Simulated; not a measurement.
**GaH₄+ (singlet): inputs that go wrong at distance Ga1–H2 = 1.527 Å**

2 inputs are run for GaH₄+ (singlet) as typed; the log has to tell whether the result can be used and what must change.

Program: an electronic-structure code, Gaussian basis. Level of theory: the settings change from run to run. These are calculated values, not measurements.

35 further runs of the same task are left out: 22 for a known fault of the program, 10 that didn't finish, 3 set aside as unsound or not needed.

### 1 The system

The geometry derives from a PBE0/def2-TZVP stationary point (not a proven minimum). One bond is set to the value named and the two fragments are kept rigid. No spin-orbit coupling is included. The filled d shell of Ga may be among the frozen orbitals whatever the setting's name suggests; the logs give the count.

5 atoms, charge 1, spin multiplicity 1.

Atoms are counted from 1 here; the program's logs count them from 0.

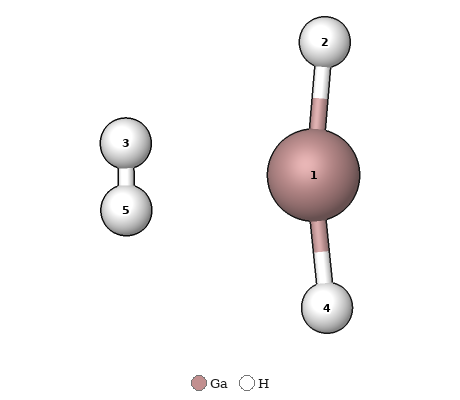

The geometry (gallium pink, hydrogen white); atoms are numbered from 1 in the order of the file.

### 2 Attempt 1

The input, in.yaml:

```yaml
crystal:
  periodic: [false, false, false]
  atoms:
    - {symbol: Ga, position_ang: [0.000000, 0.000000, -0.055194]}
    - {symbol: H, position_ang: [0.000000, 1.520673, -0.197915]}
    - {symbol: H, position_ang: [0.000000, 0.382522, 2.106890]}
    - {symbol: H, position_ang: [0.000000, -1.520673, -0.197915]}
    - {symbol: H, position_ang: [0.000000, -0.382522, 2.106890]}
basis:
  gaussian: {orbitals: def2-SVP}
total_charge: 1
correlation: {method: sc_nevpt2, electrons: outside_noble_gas, active_space: {window: {electrons: 2, orbitals: 2}, places: [1, 2]}}
```

Started as:

```
dft run in.yaml --threads 1 --pin off --events-out ev --progress --plain --max-ram 2393MiB
```

Standard output:

```text
Error: invalid value for `correlation.active_space`: name one of window, places and ras
```

It took 0.03 s on 1 thread of Arm Neoverse V1, shared host.

What is wrong: The run was refused. The active space is defined twice. Fix: keep one definition.

### 3 Attempt 2

The input, in.yaml:

```yaml
crystal:
  periodic: [false, false, false]
  atoms:
    - {symbol: Ga, position_ang: [0.000000, 0.000000, -0.055194]}
    - {symbol: H, position_ang: [0.000000, 1.520673, -0.197915]}
    - {symbol: H, position_ang: [0.000000, 0.382522, 2.106890]}
    - {symbol: H, position_ang: [0.000000, -1.520673, -0.197915]}
    - {symbol: H, position_ang: [0.000000, -0.382522, 2.106890]}
basis:
  gaussian: {orbitals: cc-pVDZ, fitting: {mean_field: def2-universal-jkfit}}
total_charge: 1
magnetization: {spin_polarized: true, initial_magnetization: 4}
correlation: {method: ccsd, electrons: outside_noble_gas}
scf: {omitted_lower_state_checks: [cluster_reference]}
```

Launched as before.

Standard output, shortened:

```text
Functional definition: HF
  name "HF"
  cite "Fock, Z. Phys. 61, 126 (1930) doi:10.1007/BF01340294"
  parent pbe
[...]
338 factors; integrals over basis functions are off by at most 3.5e-1 eV
[...]
mean field -52376.40784959 eV, -1924.7974864681 hartree, gradient 7.9e-6 eV, S^2 6.001982; 5 other end points of the search recorded, 0 dependent functions left out
14 core orbitals not correlated: weight in the atoms' cores, before any rotation towards them, 0.989 or more for the frozen orbitals, at most 0.008 for the correlated occupied ones
reference -52376.40784959 eV, -1924.7974864681 hartree; 5, 1 occupied and 28, 32 virtual orbitals, 338 factors
second order -1.00229521 eV of doubles, -0.00000000 eV of singles
cycle   1  -1.24119741 eV  change   -2.4e-1 eV  update   3.8e-2
[...]
cycle  13  -1.35244923 eV  change    4.3e-6 eV  update   3.2e-6
Total energy: -52377.76029882 eV, -1924.8471880605 hartree
Checks for a lower state left out: cluster_reference
```

It took 0.9 s on 1 thread of Arm Neoverse V1, shared host.

What is wrong: The run converged, which proves nothing about the input. Far too many unpaired electrons are asked for. Its energy belongs to the state of multiplicity 5, not to the singlet that was meant. To mend it, set initial_magnetization to that of the wanted state.

### 4 How the runs ended

```
attempt                 level      ended                                          cause    time
      1  NEVPT2(2,2)/def2-SVP    refused              the active space is defined twice  0.03 s
      2   CCSD on UHF/cc-pVDZ  converged  far too many unpaired electrons are asked for   0.9 s
```

1 refused, 1 converged. The input that converges on a wrong geometry or spin is the dangerous one: no error points at it, so geometry and ⟨S²⟩ have to be checked.
